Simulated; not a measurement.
**Magnetic state of EuSi2 from several starts**

Does EuSi2 prefer parallel or opposed moments?

Program: an electronic-structure code. Level of theory: LDA with U = 6 eV on Eu f; plane-wave spin-polarised DFT, collinear, default PAW files, self-consistent single point. Results are calculated unless marked as measured.

## (1) The structure

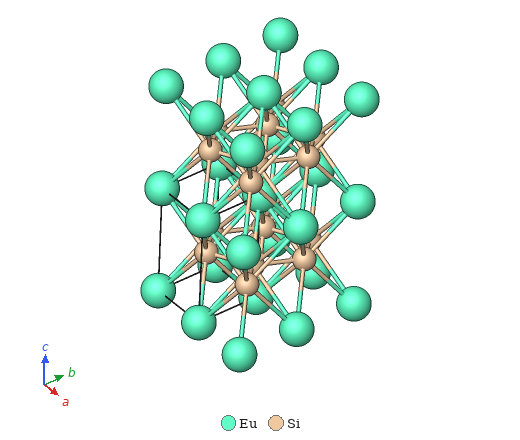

The cell as given, slightly off an axis (europium green, silicon light orange). 2×2×2 cells are drawn. Some periodic images of atoms are drawn too.

Coordinates:

```cif
data_structure
_symmetry_space_group_name_H-M 'P6/mmm'
_symmetry_Int_Tables_number 191
_cell_length_a 4.0520
_cell_length_b 4.0520
_cell_length_c 4.4820
_cell_angle_alpha 90.000
_cell_angle_beta 90.000
_cell_angle_gamma 120.000
_cell_volume 63.73
loop_
_atom_site_label
_atom_site_type_symbol
_atom_site_symmetry_multiplicity
_atom_site_Wyckoff_symbol
_atom_site_fract_x
_atom_site_fract_y
_atom_site_fract_z
_atom_site_occupancy
Eu1 Eu 1 a 0.00000 0.00000 0.00000 1
Si1 Si 2 d 0.33333 0.66667 0.50000 1
```

## (2) Start 1: ferro +

The first start has every moment pointing the same way.

The input, input.yaml:

```yaml
crystal:
  lattice:
    - [4.052, 0.0, 0.0]
    - [-2.026, 3.5091349361, 0.0]
    - [0.0, 0.0, 4.482]
  atoms:
    - { symbol: Eu, position: [0.0, 0.0, 0.0], spin: 7.0 }
    - { symbol: Si, position: [0.3333333333, 0.6666666667, 0.5] }
    - { symbol: Si, position: [0.6666666667, 0.3333333333, 0.5] }
magnetization:
  spin_polarized: true
kpoints:
  mp_grid: { grid: [10, 10, 8] }
hamiltonian:
  xc: lda
  hubbard: { sites: [{ species: Eu, l: f, u_eff: 6.0 }] }
scf:
  occupations: { method: fermi_dirac, width: 0.15 }
  lower_state_search: "off"
checkpoint:
  write: ground.run
  compress: false
  write_wavefunctions: false
  write_every: 100000
```

Started as:

```sh
> dft run input.yaml --threads 2 --pin off --max-ram 5120MiB --backend cpu --events-out ev --progress --plain --runs-dir out
```

Numbers of over 12 decimals in the logs are rounded to 6 here.

The log of the run:

```text
Eu: projections on atomic orbitals take those of the free atom [Kr 4d10] 4f7 5s2 5p6 5d0 6s2, of charge +0.00 (hamiltonian.pseudopotentials.projection_atoms); the dataset's partial waves leave at most 1.0e-3 of an orbital's norm unspanned inside its sphere
Si: projections on atomic orbitals take those of the free atom [Ne] 3s2 3p2, of charge +0.00 (hamiltonian.pseudopotentials.projection_atoms); the dataset's partial waves leave at most 6.1e-8 of an orbital's norm unspanned inside its sphere
Engine: dft, aarch64-unknown-linux-gnu
Pseudopotentials: kind: paw
Pseudopotential: Eu, paw, valence charge 17, recommended cutoff 420 eV (normal), Eu.paw
Pseudopotential: Si, paw, valence charge 4, recommended cutoff 420 eV (normal), Si.paw
Functional definition: SPW92
  exchange = slater_x
  correlation = pw_c
Crystal: 3 atoms, lattice volume = 63.730 Å³
Basis set: ecut = 420 eV, 1263 PW (Γ)
Bands: 20, of which v1, the nominal top of the filled ones, is band 13 counted from 1 (12 counted from 0)
Symmetry: 24 space group operations
Space group: P6/mmm (ITA 191), of the structure as read, at distance tolerance 4.0e-5 Å
Magnetic group: BNS 191.233 (UNI 1463), of the structure as read, at distance tolerance 4.0e-5 Å
k-points: 70 of 800
Non-local potential: Eu, projectors of the file, l = 0: 3, l = 1: 2, l = 2: 2, l = 3: 3
Non-local potential: Si, projectors of the file, l = 0: 2, l = 1: 2, l = 2: 2
PAW form: soft (Blöchl's): semilocal exchange-correlation on the pseudo side does not see the compensation charge
PAW frozen core: Eu, regenerated for the run's functional, and the local potential with it (the file was generated under x = pbe(κ = 0.804, μ = 0.219515), c = pbe(β = 0.066725))
PAW frozen core: Si, regenerated for the run's functional, and the local potential with it (the file was generated under x = pbe(κ = 0.804, μ = 0.219515), c = pbe(β = 0.066725))
PAW one-centre angular grid: Eu, 590 points (default); XC on 64 Gauss nodes
PAW one-centre angular grid: Si, 110 points (default); XC on 64 Gauss nodes
Initial density: superposition of atomic densities (chi_scale 0.1, normalization cell)
Starting moments: Σ|m| = 7 μB on 1 of 3 sites
Initial wavefunctions: pseudopotential atomic-orbital guess
Functional: x = slater, c = lda
SCF iter   1: F=—  HF=-9782.568836 eV  |F-HF|=—  |Δ(HF+E_count)|=         —  Δρ=2.54e-1 (↑2.54e-1 ↓1.94e-1)  dr2=2.40e0  dr2_m=2.92e1  M=7.384 μB ∫|m|=7.420 μB  β_m=1.00  ethr=3.10e-3  ⟨swp⟩=5.4  Hψ=14436  notcnv=0
preconditioner: auto → Kerker (q_TF=auto, 2.334 Å⁻¹)  [metal: Δε(μ)=0.029 eV  Ē_g=11.811 eV  σ=0.150 eV  W_gap=0.05  n_scr=20 (ndim 8)  ℏωp=22.3 eV  f_vac=0.000  D(μ)=1.47/eV (n_scr^D=8)]
spin=Collinear: Kerker preconditioning applied to the charge; magnetization (m = ρ↑ − ρ↓) channel mixes plain (no charge-response kernel on spin).
SCF iter   2: F=—  HF=-9775.788677 eV  |F-HF|=—  |Δ(HF+E_count)|=    6.78e0  Δρ=4.01e-2 (↑4.01e-2 ↓1.81e-2)  dr2=5.18e-1  dr2_m=4.22e-1  M=7.137 μB ∫|m|=7.215 μB  β_m=1.00  ethr=3.10e-3  ⟨swp⟩=3.2  Hψ=7902  notcnv=0  defer=187
SCF iter   3: F=—  HF=-9778.739560 eV  |F-HF|=—  |Δ(HF+E_count)|=    2.95e0  Δρ=8.84e-3 (↑8.84e-3 ↓5.92e-3)  dr2=1.02e-1  dr2_m=5.90e-3  M=7.051 μB ∫|m|=7.138 μB  β_m=1.00  ethr=2.07e-3  ⟨swp⟩=3.3  Hψ=7744  notcnv=0  defer=192
SCF iter   4: F=—  HF=-9781.098664 eV  |F-HF|=—  |Δ(HF+E_count)|=    2.36e0  Δρ=7.30e-3 (↑7.30e-3 ↓2.55e-3)  dr2=1.38e-2  dr2_m=1.21e-2  M=7.017 μB ∫|m|=7.105 μB  β_m=0.30  ethr=4.08e-4  ⟨swp⟩=2.9  Hψ=5876  notcnv=0  defer=196
SCF iter   5: F=—  HF=-9783.137344 eV  |F-HF|=—  |Δ(HF+E_count)|=    2.04e0  Δρ=5.24e-3 (↑1.32e-3 ↓5.24e-3)  dr2=1.11e-2  dr2_m=5.68e-3  M=7.029 μB ∫|m|=7.114 μB  β_m=1.00  ethr=5.52e-5  ⟨swp⟩=2.7  Hψ=6286  notcnv=0  defer=198
SCF iter   6: F=—  HF=-9783.768203 eV  |F-HF|=—  |Δ(HF+E_count)|=   6.31e-1  Δρ=6.28e-3 (↑6.28e-3 ↓1.33e-3)  dr2=1.44e-2  dr2_m=7.85e-3  M=7.004 μB ∫|m|=7.088 μB  β_m=0.30  ethr=4.43e-5  ⟨swp⟩=2.7  Hψ=5378  notcnv=0  defer=198
SCF iter   7: F=—  HF=-9783.998329 eV  |F-HF|=—  |Δ(HF+E_count)|=   2.30e-1  Δρ=2.68e-3 (↑2.68e-3 ↓1.39e-3)  dr2=1.33e-3  dr2_m=2.37e-3  M=7.011 μB ∫|m|=7.094 μB  β_m=1.00  ethr=4.43e-5  ⟨swp⟩=2.0  Hψ=5126  notcnv=0  defer=199
SCF iter   8: F=—  HF=-9784.117592 eV  |F-HF|=—  |Δ(HF+E_count)|=   1.19e-1  Δρ=5.35e-4 (↑5.35e-4 ↓2.93e-4)  dr2=1.05e-4  dr2_m=6.02e-5  M=7.017 μB ∫|m|=7.100 μB  β_m=1.00  ethr=5.32e-6  ⟨swp⟩=2.0  Hψ=4440  notcnv=0  defer=196
SCF iter   9: F=—  HF=-9784.165890 eV  |F-HF|=—  |Δ(HF+E_count)|=   4.83e-2  Δρ=4.06e-4 (↑4.06e-4 ↓3.53e-4)  dr2=1.83e-4  dr2_m=2.42e-5  M=7.017 μB ∫|m|=7.100 μB  β_m=1.00  ethr=4.21e-7  ⟨swp⟩=3.0  Hψ=5239  notcnv=0  defer=195
SCF iter  10: F=—  HF=-9784.189975 eV  |F-HF|=—  |Δ(HF+E_count)|=   2.41e-2  Δρ=3.38e-4 (↑3.38e-4 ↓2.03e-4)  dr2=9.26e-6  dr2_m=4.25e-5  M=7.015 μB ∫|m|=7.098 μB  β_m=0.30  ethr=4.21e-7  ⟨swp⟩=2.0  Hψ=4658  notcnv=0  defer=193
Mixer restart at iter 10: flushing history
spin-set hold released at iteration 10 (site moments contracting): the magnetisation degrees of freedom join the quasi-Newton model from the next iteration; the mixer history was flushed
SCF iter  11: F=—  HF=-9784.201553 eV  |F-HF|=—  |Δ(HF+E_count)|=   1.16e-2  Δρ=2.92e-4 (↑1.46e-4 ↓2.92e-4)  dr2=3.08e-5  dr2_m=2.38e-5  M=7.016 μB ∫|m|=7.098 μB  β_m=0.65  ethr=3.70e-8  ⟨swp⟩=3.1  Hψ=5365  notcnv=0  defer=193
SCF iter  12: F=—  HF=-9784.213598 eV  |F-HF|=—  |Δ(HF+E_count)|=   1.20e-2  Δρ=1.34e-3 (↑1.34e-3 ↓1.38e-4)  dr2=7.85e-4  dr2_m=3.15e-4  M=7.012 μB ∫|m|=7.094 μB  β_m=0.49  ethr=3.70e-8  ⟨swp⟩=3.1  Hψ=6814  notcnv=0  defer=193
SCF iter  13: F=—  HF=-9784.213290 eV  |F-HF|=—  |Δ(HF+E_count)|=   3.07e-4  Δρ=2.67e-4 (↑2.67e-4 ↓1.57e-4)  dr2=5.94e-6  dr2_m=2.62e-5  M=7.015 μB ∫|m|=7.097 μB  β_m=0.74  ethr=3.70e-8  ⟨swp⟩=3.0  Hψ=5575  notcnv=0  defer=192
SCF iter  14: F=—  HF=-9784.213300 eV  |F-HF|=—  |Δ(HF+E_count)|=   9.12e-6  Δρ=1.11e-4 (↑1.11e-4 ↓4.05e-5)  dr2=2.70e-6  dr2_m=3.32e-6  M=7.015 μB ∫|m|=7.097 μB  β_m=0.87  ethr=2.38e-8  ⟨swp⟩=2.0  Hψ=3952  notcnv=0  defer=192
iter 15 met the thresholds in force, and the SCF goes on: an eigenvalue changes by 0.63 meV, over its tolerance of 0.50 meV (output.eigenvalues, Limitations)
SCF iter  15: F=-9784.213300 eV  HF=-9784.213300 eV  |F-HF|=6.62e-9  |Δ(HF+E_count)|=   2.39e-8  Δρ=1.96e-6 (↑1.48e-6 ↓1.96e-6)  dr2=9.01e-9  dr2_m=2.46e-10  M=7.016 μB ∫|m|=7.097 μB  β_m=0.87  ethr=4.00e-10  ⟨swp⟩=8.4  Hψ=14848  notcnv=0
SCF iter  16: F=-9784.213300 eV  HF=-9784.213300 eV  |F-HF|=9.09e-12  |Δ(HF+E_count)|=   2.24e-9  Δρ=1.09e-6 (↑1.09e-6 ↓5.20e-7)  dr2=1.15e-9  dr2_m=1.48e-10  M=7.016 μB ∫|m|=7.097 μB  ethr=3.60e-11  ⟨swp⟩=1.0  Hψ=7828  notcnv=0
SCF 1 converged in 16 iterations: F = -9784.213300 eV  dr2 = 1.15e-9
  greatest PAW one-centre occupation: 1.000 electrons in one spin orbital (limit 2), on the Eu atom at site 0 (counted from 0), in its partial waves of l = 0
SCF converged after 16 iterations
an eigenvalue changed by more than its tolerance at an iteration that met the thresholds in force, so the SCF went on 1 time: the last check found none over its tolerance
Magnetization: 7.0155 μB (16.0078 up, 8.9922 down)
Absolute magnetization: 7.0972 μB (∫|ρ↑−ρ↓|, with the PAW one-centre terms)
Spin contamination: 0.0984 ħ² per cell (⟨S²⟩ above its minimum at these occupations)
Per-site moments (μB) at R_I (Å): [(6.870725, 1.336333), (-0.015968, 0.965012), (-0.015968, 0.965012)]
Free energy (F): -9784.213300 eV
Harris-Foulkes:  -9784.213300 eV  (|F-HF|=9.09e-12)
Internal energy: -9784.112457 eV  (E = F + TS)
E sigma→0 (E₀):  -9784.162878 eV
Entropy (-TS):   -0.100843 eV (-33.614 meV/atom)
Fermi energy:    10.421128 eV
--- Per-component energies (eV) ---
  E_band       = 11.082274
  E_kinetic    = 435.811422
  E_local      = -2163.061410  (includes V_loc(G=0)·N_el)
  E_nonlocal   = 534.926108
  E_hartree    = 878.374399
  E_xc         = -286.739687
  E_vxc        = -298.664153  (∫ρ·V_xc dr)
  E_hubbard    = 0.251757  (on-site DFT+U / exact-exchange correction)
  E_vhub       = -20.312380  (the Hubbard potential's part of the band-sum identity)
  E_paw        = -7162.153429  (= ΣΔE_a)
  E_vpaw       = -234.364779  (= ΣTr[D̂ρ^β])
  E_aug_tail   = 0.000011  (compensation charges beyond the density's cutoff)
  E_ewald      = -2022.825178
  E_core_change = 1.303550  (= ΣΔE_core)
  E_smearing   = -0.100843  (= −TS)
  E_closure    = 0.000000  (closes the sum)
  Σ components = -9784.213300   (vs F -9784.213300, Δ=0.00e0)
Occupation matrices written to <dir>
```

The job ended after 9.3 s (2 threads of Arm Neoverse V2, shared host; peak memory 0.46 GiB; 17 s of CPU time).

Site moment by atom:

```
atom  site moment (μB)
 Eu1              6.87
 Si2             -0.02
 Si3             -0.02
```

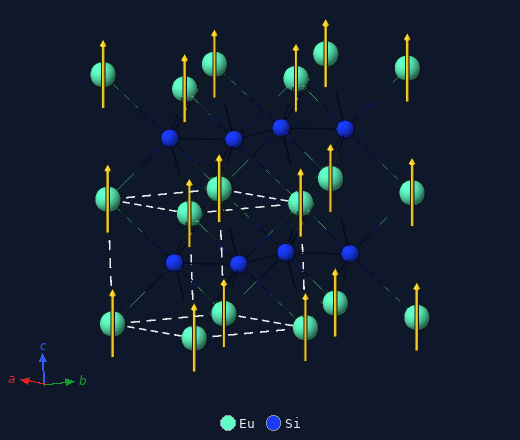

Site moment as arrows, the longest 6.87 μB. Up and down stand for the sign. Arrows give size and sign along the axis of quantisation, drawn up and down the page. 1×2×2 cells are drawn. Some periodic images of atoms are drawn too.

The run ends ferromagnetic, with moments up to 6.87 μB.

## (3) Order 2, typed as antiferro q=(0,1/2,1/2) +−

Wavevectors q are in fractions of the reciprocal vectors of the first cell as typed.

Now an order with opposed moments, at the same cutoff and smearing.

This order needs a doubled cell of 6 atoms.

input.yaml, the sections that differ from step 2:

```yaml
crystal:
  lattice:
    - [4.052, 0.0, 0.0]
    - [-4.052, 7.0182698722, 0.0]
    - [-2.026, 3.5091349361, 4.482]
  atoms:
    - { symbol: Eu, position: [0.0, 0.0, 0.0], spin: 7.0 }
    - { symbol: Eu, position: [0.0, 0.5, 0.0], spin: -7.0 }
    - { symbol: Si, position: [0.3333333333, 0.0833333333, 0.5] }
    - { symbol: Si, position: [0.3333333333, 0.5833333333, 0.5] }
    - { symbol: Si, position: [0.6666666667, 0.9166666666, 0.5] }
    - { symbol: Si, position: [0.6666666667, 0.4166666666, 0.5] }
kpoints:
  mp_grid: { grid: [9, 9, 9] }
# magnetization, hamiltonian, scf, checkpoint: as in step 2
```

The log of the run:

```text
[...]
band count auto-derived: 40, from the close of a first SCF at 39 (N_el = 50.0; filled up to band 25; 39 by the electrons, moments and atoms)
[...]
Crystal: 6 atoms, lattice volume = 127.459 Å³
Basis set: ecut = 420 eV, 2495 PW (Γ)
Bands: 39, of which v1, the nominal top of the filled ones, is band 25 counted from 1 (24 counted from 0)
Symmetry: 8 space group operations
[...]
k-points: 125 of 729
[...]
Starting moments: Σ|m| = 14 μB on 2 of 6 sites
Starting magnetic order: antiferromagnet; a translation exchanges its spin sublattices: spin-degenerate at every k-point
[...]
SCF iter   1: F=—  HF=-19565.305455 eV  |F-HF|=—  |Δ(HF+E_count)|=         —  Δρ=2.26e-1 (↑2.26e-1 ↓2.26e-1)  dr2=4.87e0  dr2_m=5.84e1  M=0.000 μB ∫|m|=14.790 μB  β_m=1.00  ethr=3.10e-3  ⟨swp⟩=6.9  Hψ=25586  notcnv=0
[...]
SCF iter   9: F=—  HF=-19568.338448 eV  |F-HF|=—  |Δ(HF+E_count)|=   1.04e-1  Δρ=3.48e-4 (↑3.48e-4 ↓3.48e-4)  dr2=3.01e-4  dr2_m=5.22e-5  M=0.000 μB ∫|m|=14.228 μB  β_m=0.30  ethr=4.34e-7  ⟨swp⟩=3.0  Hψ=8158  notcnv=0  defer=168
[...]
spin-set hold released at iteration 9 (settled: charge residual and site-moment steps within their bounds): the magnetisation degrees of freedom join the quasi-Newton model from the next iteration; the mixer history was flushed
SCF iter  10: F=—  HF=-19568.386322 eV  |F-HF|=—  |Δ(HF+E_count)|=   4.79e-2  Δρ=3.75e-4 (↑3.75e-4 ↓3.75e-4)  dr2=1.57e-4  dr2_m=1.19e-4  M=0.000 μB ∫|m|=14.227 μB  β_m=0.64  ethr=4.34e-7  ⟨swp⟩=2.0  Hψ=7856  notcnv=0  defer=167
[...]
SCF iter  14: F=-19568.434547 eV  HF=-19568.434547 eV  |F-HF|=2.08e-8  |Δ(HF+E_count)|=   8.13e-6  Δρ=3.61e-6 (↑3.61e-6 ↓3.61e-6)  dr2=2.95e-8  dr2_m=9.71e-9  M=0.000 μB ∫|m|=14.223 μB  ethr=2.00e-10  ⟨swp⟩=18.0  Hψ=33591  notcnv=0
SCF 1, on 39 bands, converged in 14 iterations: F = -19568.434547 eV; the run's SCF on all bands comes behind
[...]
The result of the SCF on 39 bands, without forces or a stress, told ahead of the SCF on all bands, whose result is the run's:
SCF converged after 14 iterations
Magnetization: 0.0000 μB (25.0000 up, 25.0000 down)
Absolute magnetization: 14.2233 μB (∫|ρ↑−ρ↓|, with the PAW one-centre terms)
[...]
Per-site moments (μB) at R_I (Å): [(6.882480, 1.336333), (-6.882480, 1.336333), (-1.7876161547189844e-16, 0.965012), (1.8250299267355488e-16, 0.965012), (-1.0877825048597272e-16, 0.965012), (1.5038285521766188e-16, 0.965012)]
Free energy (F): -19568.434547 eV
[...]
Internal energy: -19568.229062 eV  (E = F + TS)
E sigma→0 (E₀):  -19568.331804 eV
Entropy (-TS):   -0.205486 eV (-34.248 meV/atom)
Fermi energy:    10.417970 eV
[...]
--- Band table (eV; the first three rows and the last of 250) ---
  k-point 0 ↑: bands = [... 21 lower, 8.3955, 8.4400, 8.6565, 9.6173, 10.0288, 10.5121, 12.1251, 12.1285, ... 10 higher]
  k-point 1 ↑: bands = [... 21 lower, 8.4182, 8.4269, 8.4828, 10.0493, 10.1510, 10.3501, 11.7884, 11.7890, ... 10 higher]
  k-point 2 ↑: bands = [... 21 lower, 8.4426, 8.5344, 8.8443, 9.8396, 10.1076, 11.2162, 11.2210, 11.2847, ... 10 higher]
  k-point 124 ↓: bands = [... 21 lower, 8.4275, 8.5190, 8.8214, 10.5983, 10.9778, 11.6797, 12.8818, 12.9354, ... 10 higher]
Bands: 40, of which v1, the nominal top of the filled ones, is band 25 counted from 1 (24 counted from 0)
[...]
Starting moments: Σ|m| = 14 μB on 2 of 6 sites; this step starts from the density that it was given
iter 1 solved again at ethr=1.13e-6 eV; its pass at ethr=3.10e-3 eV (dr2=5.66e-4 eV) is discarded
SCF iter   1: F=—  HF=-19568.434617 eV  |F-HF|=—  |Δ(HF+E_count)|=         —  Δρ=3.66e-6 (↑3.66e-6 ↓3.66e-6)  dr2=2.22e-8  dr2_m=9.24e-9  M=0.000 μB ∫|m|=14.223 μB  β_m=0.30  ethr=1.13e-6  ⟨swp⟩=2.9  Hψ=40858  notcnv=0
eigensolver tolerance schedule: the retry pair's looser diagonalisation over-reported the residual by 25497.59 of it (diagonalisation noise at an unbounded share of the residual, at the tolerance the schedule requests for it); recorded, not acted on — ethr = c·dr2/N_el stays at c = 1.0e-1
[...]
SCF iter   2: F=—  HF=-19568.434547 eV  |F-HF|=—  |Δ(HF+E_count)|=   7.00e-5  Δρ=2.69e-6 (↑2.69e-6 ↓2.69e-6)  dr2=2.06e-8  dr2_m=5.40e-9  M=0.000 μB ∫|m|=14.223 μB  β_m=0.57  ethr=4.44e-11  ⟨swp⟩=12.4  Hψ=26752  notcnv=0
SCF iter   3: F=-19568.434547 eV  HF=-19568.434547 eV  |F-HF|=6.95e-10  |Δ(HF+E_count)|=  8.84e-10  Δρ=1.53e-6 (↑1.53e-6 ↓1.53e-6)  dr2=5.53e-9  dr2_m=2.04e-9  M=0.000 μB ∫|m|=14.223 μB  ethr=4.12e-11  ⟨swp⟩=1.5  Hψ=12080  notcnv=0
SCF 2 converged in 3 iterations: F = -19568.434547 eV  dr2 = 5.53e-9
SCF converged after 17 iterations (14 of them on 39 bands)
Magnetization: 0.0000 μB (25.0000 up, 25.0000 down)
Absolute magnetization: 14.2233 μB (∫|ρ↑−ρ↓|, with the PAW one-centre terms)
[...]
Per-site moments (μB) at R_I (Å): [(6.882492, 1.336333), (-6.882492, 1.336333), (-1.4870928344661232e-16, 0.965012), (1.0042554382178807e-16, 0.965012), (-7.495641494685424e-17, 0.965012), (8.47311696780973e-17, 0.965012)]
Free energy (F): -19568.434547 eV
[...]
Internal energy: -19568.229063 eV  (E = F + TS)
E sigma→0 (E₀):  -19568.331805 eV
Entropy (-TS):   -0.205484 eV (-34.247 meV/atom)
Fermi energy:    10.417977 eV
[...]
--- Band table (eV; the first three rows and the last of 250) ---
  k-point 0 ↑: bands = [... 21 lower, 8.3954, 8.4399, 8.6565, 9.6173, 10.0288, 10.5122, 12.1251, 12.1285, ... 11 higher]
  k-point 1 ↑: bands = [... 21 lower, 8.4181, 8.4268, 8.4827, 10.0493, 10.1510, 10.3501, 11.7884, 11.7890, ... 11 higher]
  k-point 2 ↑: bands = [... 21 lower, 8.4425, 8.5343, 8.8443, 9.8396, 10.1076, 11.2162, 11.2210, 11.2847, ... 11 higher]
  k-point 124 ↓: bands = [... 21 lower, 8.4274, 8.5190, 8.8214, 10.5983, 10.9778, 11.6797, 12.8818, 12.9354, ... 11 higher]
Occupation matrices written to <dir>
```

Elapsed: 45 s, on 2 threads; peak memory 1.2 GiB; 89 s of CPU time.

Site moment by atom:

```
atom  site moment (μB)
 Eu1              6.88
 Eu2             -6.88
 Si3              0.00
 Si4              0.00
 Si5              0.00
 Si6              0.00
```

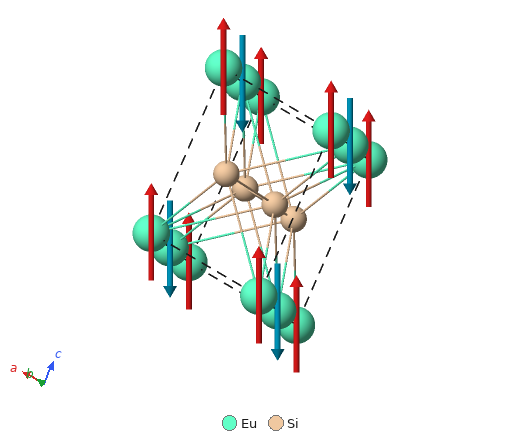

Site moment as arrows, the longest 6.88 μB. Up and down stand for the sign. Arrows give size and sign along the axis of quantisation, drawn up and down the page. The two directions have two colours. Bonds to atoms that aren't drawn are left out. Some periodic images of atoms are drawn too.

The run ends antiferromagnetic, with moments up to 6.88 μB, 1.32 meV an atom below the first run in free energy.

(Part 1 of 2 ends here.)

[Logs and program files are shortened in this print: banners, set-up blocks, solver, clock and traceback lines can be left out without a mark of their own.]

[Logs are printed without paths, hosts, clocks, repeated set-up lines and the standing remarks that a program may print on its own settings, such as how far it seeks lower states.]

[Hosts, paths, dates, database ids (printed as entryN), source tags and the programs' standing remarks are cut or masked in the printed files.]

[Where a cell is said to come from a database of computed structures, the database is the Materials Project.]
